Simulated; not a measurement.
# Bands by layer and vacuum level of the (111) face of CsCl-type RuSi (slab Ru8Si9)

Wanted: the bands by layer, the work function or ionisation potential, and valence spectra of the (111) face of CsCl-type RuSi (slab Ru8Si9).

Program: an electronic-structure code. Level of theory: DFT, PBEsol, plane-wave PAW, default files, scalar-relativistic, in the first sound run; inputs show where later runs differ. Results are calculated unless marked as measured.

### 1. Set-up

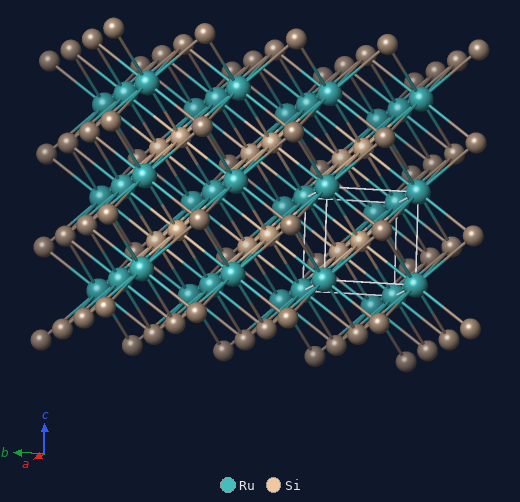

The cell as given, from a free direction (ruthenium teal, silicon light orange). 2×3×2 cells are drawn. Some periodic images of atoms are drawn too.

### 2. The crystal that the slab is cut from

The crystal itself, as given and without relaxation, is the reference for what the surface changes.

File input.yaml:

```yaml
crystal:
  lattice:
    - [2.91612407, 0.0, 0.0]
    - [0.0, 2.91612407, 0.0]
    - [0.0, 0.0, 2.91612407]
  atoms:
    - { symbol: Ru, position: [0.0, 0.0, 0.0] }
    - { symbol: Si, position: [0.5, 0.5, 0.5] }
kpoints:
  mp_grid: { grid: [8, 8, 8] }
scf:
  occupations: { method: fermi_dirac, width: 0.05 }
  n_extra_bands: 4
hamiltonian:
  xc: pbesol
  pseudopotentials: { kind: paw }
output:
  forces: true
  stress: true
```

The run is started by

```bash
$ dft run input.yaml --threads 4 --pin off --max-ram 14336MiB --backend cpu --events-out ev --progress --plain --runs-dir out
```

Numbers of over 12 decimals in the logs are rounded to 6 here.

Log:

```text
scf.n_extra_bands = 4 over 10 filled bands (N_el = 20.0): the run solves 14 bands
Engine: dft, aarch64-unknown-linux-gnu
Pseudopotentials: kind: paw
Pseudopotential: Ru, paw, valence charge 16, recommended cutoff 420 eV (normal), Ru.paw
Pseudopotential: Si, paw, valence charge 4, recommended cutoff 420 eV (normal), Si.paw
Functional definition: PBEsol
  exchange = pbesol_x
  correlation = pbesol_c
Crystal: 2 atoms, lattice volume = 24.798 Å³
Basis set: ecut = 420 eV, 461 PW (Γ), exchange–correlation on 40×40×40 points (8 copies of the dense FFT grid, shifted against one another)
Bands: 14, of which v1, the nominal top of the filled ones, is band 10 counted from 1 (9 counted from 0)
Symmetry: 48 space group operations
Space group: Pm-3m (ITA 221), of the structure as read, at distance tolerance 2.9e-5 Å
k-points: 35 of 512
Non-local potential: Ru, projectors of the file, l = 0: 3, l = 1: 2, l = 2: 2, l = 3: 1
Non-local potential: Si, projectors of the file, l = 0: 2, l = 1: 2, l = 2: 2
PAW form: soft (Blöchl's): semilocal exchange-correlation on the pseudo side does not see the compensation charge
PAW frozen core: Ru, regenerated for the run's functional, and the local potential with it (the file was generated under x = pbe(κ = 0.804, μ = 0.219515), c = pbe(β = 0.066725))
PAW frozen core: Si, regenerated for the run's functional, and the local potential with it (the file was generated under x = pbe(κ = 0.804, μ = 0.219515), c = pbe(β = 0.066725))
PAW one-centre angular grid: Ru, 590 points (default); XC on 64 Gauss nodes
PAW one-centre angular grid: Si, 110 points (default); XC on 64 Gauss nodes
Initial density: superposition of atomic densities (neutral atoms: chi_scale 0, normalization atom), corrected by the library's trained network
Initial wavefunctions: pseudopotential atomic-orbital guess
Functional: x = pbesol(κ = 0.804, μ = 0.123457), c = pbesol(β = 0.046)
SCF iter   1: F=—  HF=-6439.445043 eV  |F-HF|=—  |Δ(HF+E_count)|=         —  Δρ=1.05e-2  dr2=2.94e-2  ethr=1.77e-3  ⟨swp⟩=5.2  Hψ=2755  notcnv=0
preconditioner: auto → none  [insulator: Δε(μ)=0.340 eV  Ē_g=9.027 eV  σ=0.050 eV  W_gap=0.51  n_scr=6 (ndim 8)  ℏωp=25.8 eV  f_vac=0.000  D(μ)=0.25/eV (n_scr^D=0)  ε∞_Penn≈9.2]
SCF iter   2: F=—  HF=-6439.438165 eV  |F-HF|=—  |Δ(HF+E_count)|=   6.88e-3  Δρ=2.84e-3  dr2=1.55e-3  ethr=1.47e-4  ⟨swp⟩=2.5  Hψ=1066  notcnv=0
SCF iter   3: F=—  HF=-6439.437676 eV  |F-HF|=—  |Δ(HF+E_count)|=   4.89e-4  Δρ=7.86e-4  dr2=7.83e-5  ethr=7.76e-6  ⟨swp⟩=1.7  Hψ=551  notcnv=0
SCF iter   4: F=—  HF=-6439.437696 eV  |F-HF|=—  |Δ(HF+E_count)|=   1.93e-5  Δρ=4.30e-5  dr2=3.31e-7  ethr=3.92e-7  ⟨swp⟩=2.0  Hψ=592  notcnv=0
iter 5 did not close the SCF: its close was put off for the readings that it lacked (scf_convergence_deferred on its scf_iter line)
SCF iter   5: F=-6439.437696 eV  HF=-6439.437696 eV  |F-HF|=1.10e-9  |Δ(HF+E_count)|=   3.43e-8  Δρ=8.28e-6  dr2=3.70e-9  ethr=1.66e-9  ⟨swp⟩=2.1  Hψ=837  notcnv=0
SCF iter   6: F=-6439.437696 eV  HF=-6439.437696 eV  |F-HF|=4.18e-11  |Δ(HF+E_count)|=   1.12e-9  Δρ=8.84e-7  dr2=7.40e-11  ethr=1.85e-11  ⟨swp⟩=1.9  Hψ=1511  notcnv=0
SCF 1 converged in 6 iterations: F = -6439.437696 eV  dr2 = 7.40e-11
  greatest PAW one-centre occupation: 0.999 electrons in one spin orbital (limit 2), on the Ru atom at site 0 (counted from 0), in its partial waves of l = 0
SCF converged after 6 iterations
Free energy (F): -6439.437696 eV
Harris-Foulkes:  -6439.437696 eV  (|F-HF|=4.18e-11)
Internal energy: -6439.435937 eV  (E = F + TS)
E sigma→0 (E₀):  -6439.436816 eV
Entropy (-TS):   -0.001759 eV (-0.879 meV/atom)
Fermi energy:    19.711498 eV
--- Per-component energies (eV) ---
  E_band       = -68.225437
  E_kinetic    = 563.121629
  E_local      = -1649.435990  (includes V_loc(G=0)·N_el)
  E_nonlocal   = 370.043649
  E_hartree    = 581.980234
  E_xc         = -247.641832
  E_vxc        = -290.168943  (∫ρ·V_xc dr)
  E_paw        = -3898.938897  (= ΣΔE_a)
  E_vpaw       = -225.746021  (= ΣTr[D̂ρ^β])
  E_aug_tail   = -0.000227  (compensation charges beyond the density's cutoff)
  E_ewald      = -2158.849359
  E_core_change = 0.284857  (= ΣΔE_core)
  E_smearing   = -0.001759  (= −TS)
  E_closure    = -0.000000  (closes the sum)
  Σ components = -6439.437696   (vs F -6439.437696, Δ=0.00e0)
--- Forces (eV/Å), atoms counted from 1 ---
  atom   1  Ru    -0.00000000    -0.00000000     0.00000000
  atom   2  Si     0.00000000     0.00000000     0.00000000
  max |Σ_I F_I| component: 1.52e-31 eV/Å
--- Stress (GPa, compression-positive) ---
       -2.243080       0.000000       0.000000
        0.000000      -2.243080       0.000000
        0.000000       0.000000      -2.243080
  P = ⅓ Tr σ = -2.2431 GPa (-22.431 kbar)
```

Wall time 0.45 s (4 threads of Arm Neoverse V1, shared host); peak memory 0.28 GiB.

Numbers from this step:

```
free energy             : -6439.4377 eV
energy at zero smearing : -6439.4368 eV
smearing term TS        : 0.001759 eV
Fermi energy            : 19.71 eV
symmetry operations     : 48
pressure                : -2.243 GPa
```

At -2.2 GPa the cell is away from the equilibrium volume of this level: left free, it would shrink.

### 3. Relaxing the atoms

System of this step: Si9Ru8. The cell holds 17 atoms: 9 Si and 8 Ru. Cell: a = 4.124 Å, b = 4.124 Å, c = 26.469 Å, α = 90.0°, β = 90.0°, γ = 60.0°. It derives from SiRu. How the cell was made: not stoichiometric; both faces alike. Regions: L1, 1 atom (1 Si); L2, 1 atom (1 Ru); L3, 1 atom (1 Si); mid, 5 atoms (3 Si and 2 Ru); rest, 9 atoms (5 Ru and 4 Si). Vacuum lies along c.

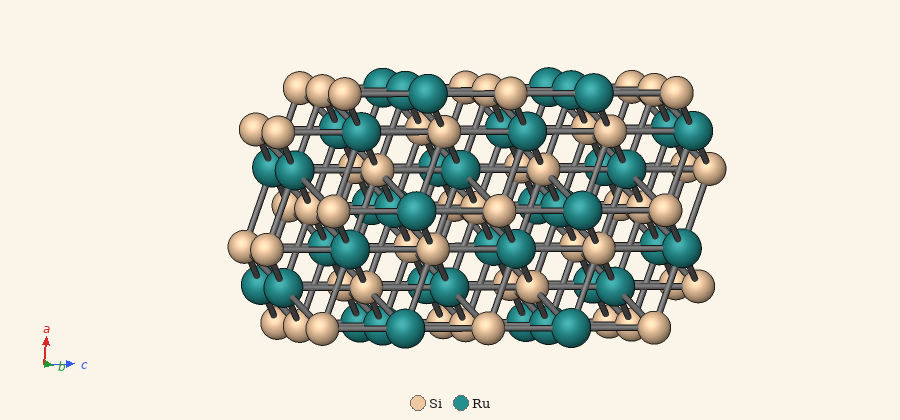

The cell of this step (silicon light orange, ruthenium teal). 2×2×1 cells are drawn. Some periodic images of atoms are drawn too.

The cut or typed positions aren't at rest, and spectra shift with geometry, so the relaxation comes first. 7 atoms are held to stand for the bulk.

File input.yaml:

```yaml
crystal:
  lattice:
    - [4.1240222094, 0.0, 0.0]
    - [2.0620111047, 3.5715079991, 0.0]
    - [0.0, 0.0, 26.4690001344]
  atoms:
    - { symbol: Si, position: [0.333333333, 0.333333333, 0.754429711] }
    - { symbol: Ru, position: [0.666666667, 0.666666667, 0.722625998] }
    - { symbol: Si, position: [0.0, 0.0, 0.690822284] }
    - { symbol: Ru, position: [0.333333333, 0.333333333, 0.65901857] }
    - { symbol: Si, position: [0.666666667, 0.666666667, 0.627214856] }
    - { symbol: Ru, position: [0.0, 0.0, 0.595411142] }
    - { symbol: Si, position: [0.333333333, 0.333333333, 0.563607428] }
    - { symbol: Ru, position: [0.666666667, 0.666666667, 0.531803714] }
    - { symbol: Si, position: [0.0, 0.0, 0.5] }
    - { symbol: Ru, position: [0.333333333, 0.333333333, 0.468196286] }
    - { symbol: Si, position: [0.666666667, 0.666666667, 0.436392572] }
    - { symbol: Ru, position: [0.0, 0.0, 0.404588858] }
    - { symbol: Si, position: [0.333333333, 0.333333333, 0.372785144] }
    - { symbol: Ru, position: [0.666666667, 0.666666667, 0.34098143] }
    - { symbol: Si, position: [0.0, 0.0, 0.309177716] }
    - { symbol: Ru, position: [0.333333333, 0.333333333, 0.277374002] }
    - { symbol: Si, position: [0.666666667, 0.666666667, 0.245570289] }
kpoints:
  mp_grid: { grid: [12, 12, 1] }
scf:
  occupations: { method: fermi_dirac, width: 0.05 }
  n_extra_bands: 14
hamiltonian:
  xc: pbesol
  pseudopotentials: { kind: paw }
output:
  forces: true
  write_potential: true
  volumetric_format: []
relax:
  f_tol: 0.03
  max_steps: 45
  constraints: [{ sites: [5, 6, 7, 8, 9, 10, 11] }]
```

Log:

```text
[...]
Crystal: 17 atoms, lattice volume = 389.861 Å³
Basis set: ecut = 420 eV, 7541 PW (Γ), exchange–correlation on 60×60×360 points (8 copies of the dense FFT grid, shifted against one another)
Bands: 96, of which v1, the nominal top of the filled ones, is band 82 counted from 1 (81 counted from 0)
Symmetry: 12 space group operations
[...]
k-points: 19 of 144
[...]
SCF iter   1: F=—  HF=-52133.714491 eV  |F-HF|=—  |Δ(HF+E_count)|=         —  Δρ=8.59e-3  dr2=5.10e-1  ethr=1.77e-3  ⟨swp⟩=10.2  Hψ=10098  notcnv=0  defer=22
[...]
SCF iter   6: F=-52133.648626 eV  HF=-52133.648624 eV  |F-HF|=1.69e-6  |Δ(HF+E_count)|=   3.22e-6  Δρ=5.35e-5  dr2=9.02e-6  ethr=1.37e-8  ⟨swp⟩=13.9  Hψ=20230  notcnv=0
SCF 1 converged in 6 iterations: F = -52133.648626 eV  dr2 = 9.02e-6
[...]
relax step   1: F+E_penalty+E_count = -52133.64862608 eV  Δ(F+E_penalty+E_count) = +0.000e0 eV  max|allowed force component| = 9.866e-1 eV/Å  Δτ_max = 0.0000 Å  (6 SCF iters, dr2 threshold 2.25e-5 eV, accepted)
[...]
iter 1 solved again at ethr=1.89e-4 eV; its pass at ethr=3.10e-3 eV (dr2=3.11e-1 eV) is discarded
[...]
SCF iter   5: F=-52133.880014 eV  HF=-52133.880029 eV  |F-HF|=1.54e-5  |Δ(HF+E_count)|=   2.03e-5  Δρ=7.81e-5  dr2=2.83e-5  ethr=3.71e-8  ⟨swp⟩=14.3  Hψ=21671  notcnv=0
SCF 2 converged in 5 iterations: F = -52133.880014 eV  dr2 = 2.83e-5
relax step   2: F+E_penalty+E_count = -52133.88001388 eV  Δ(F+E_penalty+E_count) = -2.314e-1 eV  max|allowed force component| = 5.538e-1 eV/Å  Δτ_max = 0.0859 Å  (5 SCF iters, dr2 threshold 6.08e-5 eV, accepted)
SCF iter   1: F=—  HF=-52133.956299 eV  |F-HF|=—  |Δ(HF+E_count)|=         —  Δρ=2.24e-3  dr2=6.94e-2  ethr=1.01e-3  ⟨swp⟩=4.1  Hψ=3721  notcnv=0  defer=57
[...]
SCF iter   5: F=-52133.944757 eV  HF=-52133.944767 eV  |F-HF|=1.00e-5  |Δ(HF+E_count)|=   9.63e-6  Δρ=5.35e-5  dr2=1.61e-5  ethr=1.17e-8  ⟨swp⟩=13.8  Hψ=20248  notcnv=0
SCF 3 converged in 5 iterations: F = -52133.944757 eV  dr2 = 1.61e-5
relax step   3: F+E_penalty+E_count = -52133.94475692 eV  Δ(F+E_penalty+E_count) = -6.474e-2 eV  max|allowed force component| = 1.353e-1 eV/Å  Δτ_max = 0.0863 Å  (5 SCF iters, dr2 threshold 1.92e-5 eV, accepted)
[...]
relax step   4: F+E_penalty+E_count = -52133.94474760 eV  Δ(F+E_penalty+E_count) = +9.324e-6 eV  max|allowed force component| = 2.207e-1 eV/Å  Δτ_max = 0.0452 Å  (6 SCF iters, dr2 threshold 1.14e-6 eV, rejected (line search))
[...]
relax step   5: F+E_penalty+E_count = -52133.94476739 eV  Δ(F+E_penalty+E_count) = -1.047e-5 eV  max|allowed force component| = 1.358e-1 eV/Å  Δτ_max = 0.0000 Å  (7 SCF iters, accepted)
[...]
relax step   6: F+E_penalty+E_count = -52133.94473843 eV  Δ(F+E_penalty+E_count) = +2.897e-5 eV  max|allowed force component| = 2.207e-1 eV/Å  Δτ_max = 0.0454 Å  (6 SCF iters, dr2 threshold 1.15e-6 eV, rejected (line search))
[...]
relax step   7: F+E_penalty+E_count = -52133.95120074 eV  Δ(F+E_penalty+E_count) = -6.433e-3 eV  max|allowed force component| = 5.552e-2 eV/Å  Δτ_max = 0.0224 Å  (6 SCF iters, accepted)
SCF iter   1: F=—  HF=-52133.952431 eV  |F-HF|=—  |Δ(HF+E_count)|=         —  Δρ=4.59e-4  dr2=1.81e-3  ethr=2.32e-5  ⟨swp⟩=2.4  Hψ=3427  notcnv=0  defer=59
[...]
SCF iter   6: F=-52133.952220 eV  HF=-52133.952220 eV  |F-HF|=2.80e-8  |Δ(HF+E_count)|=   2.81e-8  Δρ=4.35e-6  dr2=8.61e-8  ethr=6.10e-11  ⟨swp⟩=10.8  Hψ=17506  notcnv=0
SCF 8 converged in 6 iterations: F = -52133.952220 eV  dr2 = 8.61e-8
relax step   8: F+E_penalty+E_count = -52133.95222009 eV  Δ(F+E_penalty+E_count) = -1.019e-3 eV  max|allowed force component| = 1.161e-2 eV/Å  Δτ_max = 0.0173 Å  (6 SCF iters, accepted)
NSCF: frozen V_eff on 19 k-points
the band table was solved once a step of the walk had ended and its energy, with any forces and stress, was formed, with the checks that follow a solve (10166 applications of the Hamiltonian). They found nothing against the state; the energy, forces and stress were not computed again (output.eigenvalues in the input reference)
WARN: The output density's exchange-correlation potential varies sharply where the density is thin. Do not read a vacuum level from v_tot or v_xc, or from such a field of the output density. On a cell that repeats whose density bears no net charge and no dipole along the vacuum's axis use v_es (v_loc + v_h of the components); under efield.dipole_correction with no amplitude use v_es + v_field, which holds any externa [...]
SCF converged after 6 iterations
Free energy (F): -52133.952220 eV
[...]
Internal energy: -52133.920913 eV  (E = F + TS)
E sigma→0 (E₀):  -52133.936567 eV
Entropy (-TS):   -0.031307 eV (-1.842 meV/atom)
Fermi energy:    7.890948 eV
[...]
--- Forces (eV/Å), atoms counted from 1 ---
  atom   1  Si     0.00000000     0.00000000    -0.01160653
  atom   2  Ru     0.00000000     0.00000000     0.00442889
  atom   3  Si     0.00000000     0.00000000     0.00116203
  atom   4  Ru     0.00000000     0.00000000     0.00983435
  atom   5  Si     0.00000000    -0.00000000     0.00182075
  atom   6  Ru     0.00000000    -0.00000000    -0.29862358
  atom   7  Si     0.00000000    -0.00000000    -0.02086498
  atom   8  Ru    -0.00000000    -0.00000000    -0.16008834
  atom   9  Si    -0.00000000     0.00000000     0.00000000
  atom  10  Ru     0.00000000     0.00000000     0.16008834
  atom  11  Si    -0.00000000     0.00000000     0.02086498
  atom  12  Ru    -0.00000000     0.00000000     0.29862358
  atom  13  Si     0.00000000     0.00000000    -0.00182075
  atom  14  Ru    -0.00000000    -0.00000000    -0.00983435
  atom  15  Si     0.00000000    -0.00000000    -0.00116203
  atom  16  Ru     0.00000000    -0.00000000    -0.00442889
  atom  17  Si     0.00000000    -0.00000000     0.01160653
  max |Σ_I F_I| component: 5.72e-17 eV/Å
--- Band table (eV; the first three rows and the last of 19) ---
  k-point 0: bands = [... 78 lower, 7.6472, 7.7832, 8.5132, 8.5132, 8.6402, 9.4459, 9.7952, 10.5327, ... 10 higher]
  k-point 1: bands = [... 78 lower, 7.5995, 8.0242, 8.2129, 8.4689, 8.7935, 9.6073, 9.7959, 9.9900, ... 10 higher]
  k-point 2: bands = [... 78 lower, 7.4141, 7.9402, 8.3044, 8.3599, 8.7290, 9.0768, 9.1891, 9.3866, ... 10 higher]
  k-point 18: bands = [... 78 lower, 6.4117, 6.4298, 6.4298, 7.6049, 7.6049, 8.6938, 8.6938, 9.1438, ... 10 higher]
--- Relaxed structure (8 steps of the walk, 6 accepted, 0 SCFs on fresh bases) ---
  F+E_penalty+E_count = -52133.95222009 eV   max|allowed force component| = 1.161e-2 eV/Å
  atoms:
    - { symbol: Si, position: [0.333333, 0.333333, 0.750874] }
    - { symbol: Ru, position: [0.666667, 0.666667, 0.719287] }
    - { symbol: Si, position: [-8.627048972108344e-19, 1.7254097944216086e-18, 0.697113] }
    - { symbol: Ru, position: [0.333333, 0.333333, 0.657343] }
    - { symbol: Si, position: [0.666667, 0.666667, 0.628122] }
    - { symbol: Ru, position: [0.0, 0.0, 0.595411142] }
    - { symbol: Si, position: [0.333333, 0.333333, 0.563607428] }
    - { symbol: Ru, position: [0.666667, 0.666667, 0.531803714] }
    - { symbol: Si, position: [0.0, 0.0, 0.5] }
    - { symbol: Ru, position: [0.333333, 0.333333, 0.468196286] }
    - { symbol: Si, position: [0.666667, 0.666667, 0.436393] }
    - { symbol: Ru, position: [0.0, 0.0, 0.404588858] }
    - { symbol: Si, position: [0.333333, 0.333333, 0.371878] }
    - { symbol: Ru, position: [0.666667, 0.666667, 0.342657] }
    - { symbol: Si, position: [8.627048972107665e-19, -1.7254097944215342e-18, 0.302887] }
    - { symbol: Ru, position: [0.333333, 0.333333, 0.280713] }
    - { symbol: Si, position: [0.666667, 0.666667, 0.249126] }
```

It took 94 s on 4 threads; peak memory 1.4 GiB; 6.2 min of CPU time.

The steps of the relaxation:

```csv
step,energy less that of the first step (eV),largest force component (eV/Å)
1,0.0000,0.9866
2,-0.2314,0.5538
3,-0.2961,0.1353
4,-0.2961,0.2207
5,-0.2961,0.1358
6,-0.2961,0.2207
7,-0.3026,0.0555
8,-0.3036,0.0116
```

Relaxation steps 4, 6 were tried and not accepted.

Forces are held to the 12 operations that the run works with; a distortion that breaks them can't arise in this run.

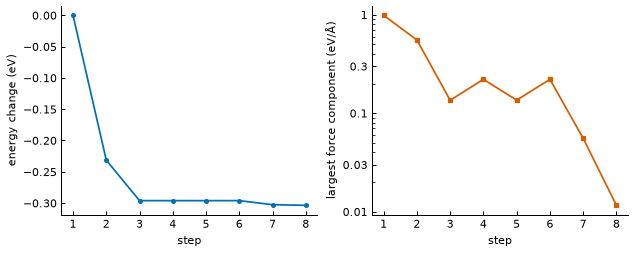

Energy and largest force along the relaxation.

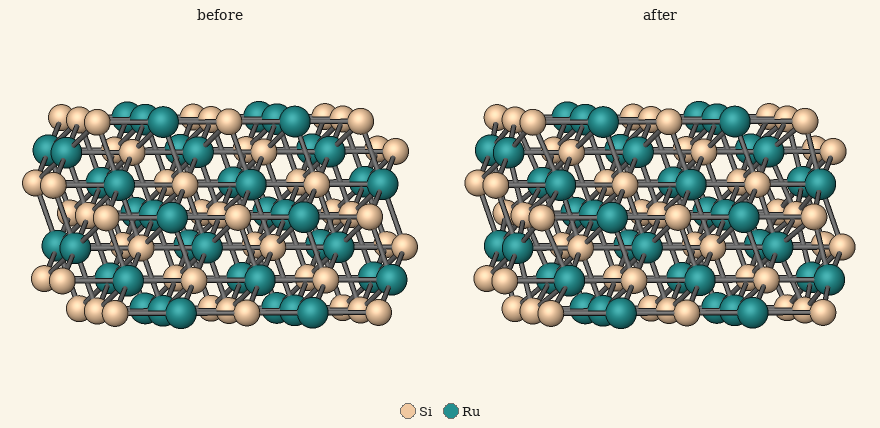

Before and after, at one scale.

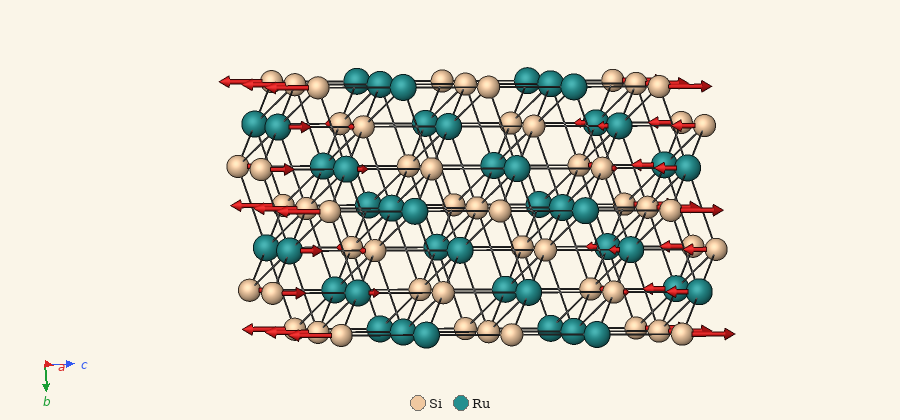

Displacements in the relaxation, exaggerated; the longest in the cell stands for 0.17 Å. 2×2×1 cells are drawn. Some periodic images of atoms are drawn too.

The atoms that moved most (Å):

```csv
atom,dx,dy,dz,length
Si3,0.000,0.000,0.167,0.167
Si15,0.000,0.000,-0.167,0.167
Si17,0.000,0.000,0.094,0.094
Si1,0.000,0.000,-0.094,0.094
Ru16,0.000,0.000,0.088,0.088
Ru2,0.000,0.000,-0.088,0.088
Ru4,0.000,0.000,-0.044,0.044
Ru14,0.000,0.000,0.044,0.044
```

Numbers from this step:

- free energy: -52133.9522 eV
- energy at zero smearing: -52133.9366 eV
- smearing term TS: 0.03131 eV
- Fermi energy: 7.891 eV
- symmetry operations: 12
- work function, upper face: 5.043 eV
- work function, lower face: 5.043 eV

The relaxation ends 18 meV an atom lower, with a largest force component of 0.012 eV/Å on the free atoms.

(Continued in part 2 of 4.)

[Logs are printed without paths, hosts, clocks, repeated set-up lines and the standing remarks that a program may print on its own settings, such as how far it seeks lower states.]

[Hosts, paths, dates, database ids (printed as entryN), source tags and the programs' standing remarks are cut or masked in the printed files.]

[Maps of the electrostatic potential energy from the program leave out the sawtooth potential of an applied field or a dipole correction, so their vacuum need not be flat; work functions include it.]
